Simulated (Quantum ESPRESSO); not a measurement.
**CsH5: relaxation of cell and atoms (part 1 of 2)**

System: CsH5 (P6/mmm, 6 atoms in the cell).
Method: Kohn-Sham DFT of a periodic cell, LDA with rVV10, PseudoDojo 0.4 SR PBEsol stringent, no spin polarisation (Quantum ESPRESSO 7.5).

The structure was made by swapping elements on the sites of another compound; it need not be a known phase.

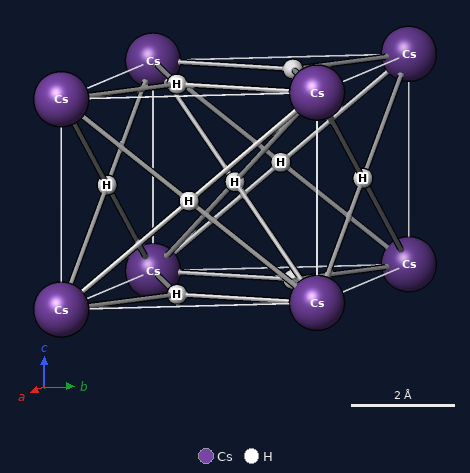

Figure 1. The structure as given in the input (ball-and-stick view of the cell of the calculation, seen slightly off an axis). An atom can appear more than once, as a periodic image.

Input:
```
&CONTROL
  calculation = 'vc-relax'
  prefix = 'pwscf'
  outdir = './tmp'
  pseudo_dir = './pseudo'
  tprnfor = .true.
  tstress = .true.
  disk_io = 'low'
  nstep = 40
  forc_conv_thr = 0.0004
  etot_conv_thr = 1d-05
/
&SYSTEM
  ibrav = 0
  A = 5.03710851
  nat = 6
  ntyp = 2
  ecutwfc = 72
  nbnd = 13
  input_dft = 'sla+pw+nogx+nogc+vv10'
  occupations = 'smearing'
  smearing = 'gaussian'
  degauss = 0.00734986
/
&ELECTRONS
  conv_thr = 1.2d-09
  electron_maxstep = 120
  mixing_beta = 0.5
/
&IONS
  ion_dynamics = 'bfgs'
/
&CELL
  cell_dynamics = 'bfgs'
  press = 0
  press_conv_thr = 0.3
/
ATOMIC_SPECIES
Cs   132.9055 Cs.upf
H      1.0080 H.upf
CELL_PARAMETERS alat
   1.0000000000    0.0000000000    0.0000000000
  -0.4999999990    0.8660254035    0.0000000000
   0.0000000000    0.0000000000    0.8220600175
ATOMIC_POSITIONS alat
Cs     0.0000000000    0.0000000000    0.0000000000
H      0.5000000053    0.2886751316    0.0000000000
H     -0.0000000043    0.5773502719    0.0000000000
H     -0.2499999995    0.4330127018    0.4110300088
H      0.5000000000    0.0000000000    0.4110300088
H      0.2500000005    0.4330127018    0.4110300088
K_POINTS automatic
3 3 3 0 0 0
```

Machine: 1 thread of AMD EPYC (Zen 5), 16 GiB of memory available, shared host.

Command:
```bash
OMP_NUM_THREADS=1 pw.x -in pw.in > pw.out
```

Log:
```
This program is part of the open-source Quantum ESPRESSO suite
     for quantum simulation of materials; please cite
         "P. Giannozzi et al., J. Phys.:Condens. Matter 21 395502 (2009);
         "P. Giannozzi et al., J. Phys.:Condens. Matter 29 465901 (2017);
         "P. Giannozzi et al., J. Chem. Phys. 152 154105 (2020);
          URL
     in publications or presentations arising from this work. More details at

     IMPORTANT: XC functional enforced from input :
     Exchange-correlation= SLA+PW+NOGX+NOGC+VV10
                           (   1   4   0   0  26   0   0)
     Any further DFT definition will be discarded
     Please, verify this is what you really want

     Message from routine setup:
     using ibrav=0 with symmetry is DISCOURAGED, use correct ibrav instead

     G-vector sticks info
     --------------------
     sticks:   dense  smooth     PW     G-vecs:    dense   smooth      PW
     Sum        1789    1789    511                50671    50671    7637

     Using Slab Decomposition

     bravais-lattice index     =            0
     lattice parameter (alat)  =       9.5188  a.u.
     unit-cell volume          =     614.0089 (a.u.)^3
     number of atoms/cell      =            6
     number of atomic types    =            2
     number of electrons       =        14.00
     number of Kohn-Sham states=           13
     kinetic-energy cutoff     =      72.0000  Ry
     charge density cutoff     =     288.0000  Ry
     scf convergence threshold =      1.2E-09
     mixing beta               =       0.5000
     number of iterations used =            8  plain     mixing
     energy convergence thresh.=      1.0E-05
     force convergence thresh. =      4.0E-04
     press convergence thresh. =      3.0E-01
     Exchange-correlation= SLA+PW+NOGX+NOGC+VV10
                           (   1   4   0   0  26   0   0)
     nstep                     =           40

     celldm(1)=   9.518756  celldm(2)=   0.000000  celldm(3)=   0.000000
     celldm(4)=   0.000000  celldm(5)=   0.000000  celldm(6)=   0.000000

     crystal axes: (cart. coord. in units of alat)
               a(1) = (   1.000000   0.000000   0.000000 )
               a(2) = (  -0.500000   0.866025   0.000000 )
               a(3) = (   0.000000   0.000000   0.822060 )

     reciprocal axes: (cart. coord. in units 2 pi/alat)
               b(1) = (  1.000000  0.577350 -0.000000 )
               b(2) = (  0.000000  1.154701  0.000000 )
               b(3) = (  0.000000 -0.000000  1.216456 )

     PseudoPot. # 1 for Cs read from file:
     Cs.upf
     Pseudo is Norm-conserving + core correction, Zval =  9.0
     Generated using ONCVPSP code by D. R. Hamann
     Using radial grid of 2384 points,  8 beta functions with:
                l(1) =   0
                l(2) =   0
                l(3) =   1
                l(4) =   1
                l(5) =   2
                l(6) =   2
                l(7) =   3
                l(8) =   3

     PseudoPot. # 2 for H  read from file:
     H.upf
     Pseudo is Norm-conserving, Zval =  1.0
     Generated using ONCVPSP code by D. R. Hamann
     Using radial grid of 1180 points,  3 beta functions with:
                l(1) =   0
                l(2) =   0
                l(3) =   1

     atomic species   valence    mass     pseudopotential
     Cs                9.00   132.90550     Cs( 1.00)
     H                 1.00     1.00800     H ( 1.00)

     24 Sym. Ops., with inversion, found

   Cartesian axes

     site n.     atom                  positions (alat units)
         1        Cs     tau(   1) = (   0.0000000   0.0000000   0.0000000  )
         2        H      tau(   2) = (   0.5000000   0.2886751   0.0000000  )
         3        H      tau(   3) = (  -0.0000000   0.5773503   0.0000000  )
         4        H      tau(   4) = (  -0.2500000   0.4330127   0.4110300  )
         5        H      tau(   5) = (   0.5000000   0.0000000   0.4110300  )
         6        H      tau(   6) = (   0.2500000   0.4330127   0.4110300  )

     number of k points=     6  Gaussian smearing, width (Ry)=  0.0073
                       cart. coord. in units 2pi/alat
        k(    1) = (   0.0000000   0.0000000   0.0000000), wk =   0.0740741
        k(    2) = (   0.0000000   0.0000000   0.4054854), wk =   0.1481481
        k(    3) = (   0.0000000   0.3849002   0.0000000), wk =   0.4444444
        k(    4) = (   0.0000000   0.3849002   0.4054854), wk =   0.8888889
        k(    5) = (   0.3333333   0.5773503   0.0000000), wk =   0.1481481
        k(    6) = (   0.3333333   0.5773503   0.4054854), wk =   0.2962963

     Dense  grid:    50671 G-vectors     FFT dimensions: (  54,  54,  45)

     Initial potential from superposition of free atoms

     starting charge      13.9634, renormalised to      14.0000

Carrying out rVV10 run using the following parameters:
Nqs =      20    Nr_points =    1024   r_max =   100.000
b_value =  6.30000    beta =  0.00901
     q_mesh =  0.00010000  0.00030000  0.00058939  0.00100810
               0.00161396  0.00249058  0.00375900  0.00559430
               0.00824984  0.01209221  0.01765183  0.02569619
               0.03733578  0.05417739  0.07854596  0.11380545
               0.16482331  0.23864234  0.34545298  0.50000000

Gradients computed in Reciprocal space

     Starting wfcs are   10 randomized atomic wfcs +    3 random wfcs

     Self-consistent Calculation

     iteration #  1     ecut=    72.00 Ry     beta= 0.50
     Davidson diagonalization with overlap
     ethr =  1.00E-02,  avg # of iterations =  6.0

     Threshold (ethr) on eigenvalues was too large:
     Diagonalizing with lowered threshold

     Davidson diagonalization with overlap
     ethr =  7.89E-04,  avg # of iterations =  1.2

     total energy              =     -51.76066559 Ry
     estimated scf accuracy    <       0.10929577 Ry

     iteration #  2     ecut=    72.00 Ry     beta= 0.50
     Davidson diagonalization with overlap
     ethr =  7.81E-04,  avg # of iterations =  2.3

     total energy              =     -51.75035260 Ry
     estimated scf accuracy    <       0.40182290 Ry

     iteration #  3     ecut=    72.00 Ry     beta= 0.50
     Davidson diagonalization with overlap
     ethr =  7.81E-04,  avg # of iterations =  1.2

     total energy              =     -51.79865109 Ry
     estimated scf accuracy    <       0.00729188 Ry

     iteration #  4     ecut=    72.00 Ry     beta= 0.50
     Davidson diagonalization with overlap
     ethr =  5.21E-05,  avg # of iterations =  5.3

     total energy              =     -51.79923954 Ry
     estimated scf accuracy    <       0.00031917 Ry

     iteration #  5     ecut=    72.00 Ry     beta= 0.50
     Davidson diagonalization with overlap
     ethr =  2.28E-06,  avg # of iterations =  6.2

     total energy              =     -51.79934023 Ry
     estimated scf accuracy    <       0.00000353 Ry

     iteration #  6     ecut=    72.00 Ry     beta= 0.50
     Davidson diagonalization with overlap
     ethr =  2.52E-08,  avg # of iterations =  4.8

     total energy              =     -51.79934732 Ry
     estimated scf accuracy    <       0.00000108 Ry

     iteration #  7     ecut=    72.00 Ry     beta= 0.50
     Davidson diagonalization with overlap
     ethr =  7.72E-09,  avg # of iterations =  4.0

     total energy              =     -51.79934755 Ry
     estimated scf accuracy    <       0.00000009 Ry

     iteration #  8     ecut=    72.00 Ry     beta= 0.50
     Davidson diagonalization with overlap
     ethr =  6.16E-10,  avg # of iterations =  3.8

     total energy              =     -51.79934760 Ry
     estimated scf accuracy    <          3.5E-09 Ry

     iteration #  9     ecut=    72.00 Ry     beta= 0.50
     Davidson diagonalization with overlap
     ethr =  2.49E-11,  avg # of iterations =  4.7

     End of self-consistent calculation

          k = 0.0000 0.0000 0.0000 (  6315 PWs)   bands (ev):

   -19.1723  -5.9833  -5.9833  -5.7475  -3.6136   0.9879   0.9879   1.0571
     1.2740   6.9224   8.1416   8.1416   8.5200

          k = 0.0000 0.0000 0.4055 (  6315 PWs)   bands (ev):

   -19.1136  -6.6442  -5.8905  -5.8905  -2.4807  -0.1581   1.3232   1.3570
     1.3570   6.3474   6.3474   6.5290   6.5290

          k = 0.0000 0.3849 0.0000 (  6324 PWs)   bands (ev):

   -19.1548  -6.5767  -6.0734  -5.7212  -2.3870  -0.9461   1.2833   1.8672
     2.2853   5.7695   7.2724   8.0767   8.7316

          k = 0.0000 0.3849 0.4055 (  6334 PWs)   bands (ev):

   -19.0979  -6.5218  -6.3257  -5.9569  -1.8380  -0.4834   0.5922   1.2127
     1.2940   7.0654   7.2069   8.1719   8.4886

          k = 0.3333 0.5774 0.0000 (  6339 PWs)   bands (ev):

   -19.1461  -6.4867  -6.4867  -5.7080  -1.3524  -1.3524   0.7013   2.2635
     2.2635   5.4230   7.5778   7.5779   8.6013

          k = 0.3333 0.5774 0.4055 (  6336 PWs)   bands (ev):

   -19.0900  -6.4366  -6.2757  -6.2757  -1.1805  -1.1805   0.8706   0.8706
     1.3385   7.3424   8.0374   8.5659   8.5659

     the Fermi energy is     1.1553 ev

!    total energy              =     -51.79934761 Ry
     estimated scf accuracy    <          1.7E-10 Ry
     smearing contrib. (-TS)   =      -0.00193838 Ry
     internal energy E=F+TS    =     -51.79740923 Ry

     The total energy is F=E-TS. E is the sum of the following terms:
     one-electron contribution =      -6.37806422 Ry
     hartree contribution      =       6.66162074 Ry
     xc contribution           =     -16.27038503 Ry
     ewald contribution        =     -35.81058072 Ry

     convergence has been achieved in   9 iterations

     Forces acting on atoms (cartesian axes, Ry/au):

     atom    1 type  1   force =     0.00000000   -0.00000000    0.00000000
     atom    2 type  2   force =    -0.00000000   -0.00000000    0.00000000
     atom    3 type  2   force =     0.00000000    0.00000000    0.00000000
     atom    4 type  2   force =     0.00000000    0.00000000    0.00000000
     atom    5 type  2   force =     0.00000000    0.00000000    0.00000000
     atom    6 type  2   force =     0.00000000   -0.00000000    0.00000000

     Total force =     0.000000     Total SCF correction =     0.000000

     Computing stress (Cartesian axis) and pressure

          total   stress  (Ry/bohr**3)                   (kbar)     P=      -66.10
  -0.00039782   0.00000000   0.00000000          -58.52        0.00        0.00
   0.00000000  -0.00039782   0.00000000            0.00      -58.52        0.00
   0.00000000   0.00000000  -0.00055228            0.00        0.00      -81.24

     BFGS Geometry Optimization
     Energy error            =      1.0E-02 Ry
     Gradient error          =      8.3E-25 Ry/Bohr
     Cell gradient error     =      8.1E+01 kbar
```

Cost: the Quantum ESPRESSO run behind this (6 atoms in its input) took 76 s (wall time) on one thread of AMD EPYC 9R45 (Zen 5). The machine was shared with other jobs, which can slow a run.
